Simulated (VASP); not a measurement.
# Magnetic order in a calculation of Co₂C

Co₂C, orthorhombic, space group Pnnm (No. 58). Collinear spins, LDA+U in VASP. Red arrows stand for moments up, blue ones for moments down; the arrows' direction in space is only a way to draw them. Other atoms are drawn small. Thin lines mark a cell that repeats in the calculation.

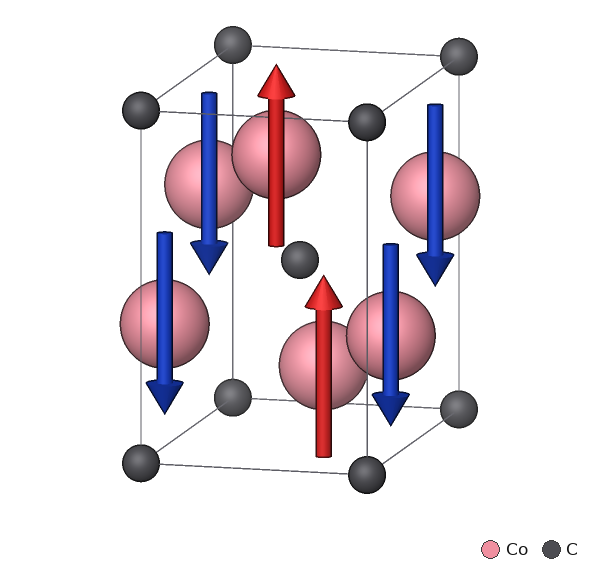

The Co atoms carry 1.26 μB each, as VASP attributes them to the atoms. Counted once each, as many moments point up as down, so the order is antiferromagnetic; the picture shows some atoms more than once. Seen from any one Co atom, the one Co at 2.52 Å is parallel; the one Co at 2.63 Å is parallel; all four Co at 2.65 Å are antiparallel. One run doesn't tell whether another order has a lower energy.

Measured cost: 3.7 min on 2 MPI ranks of AMD EPYC 7R43 (Zen 3), shared host (VASP, SCF and DOS, LDA+U, spin-polarised, Co2C, 6 atoms, k-mesh 4×4×6, cutoff 480 eV).
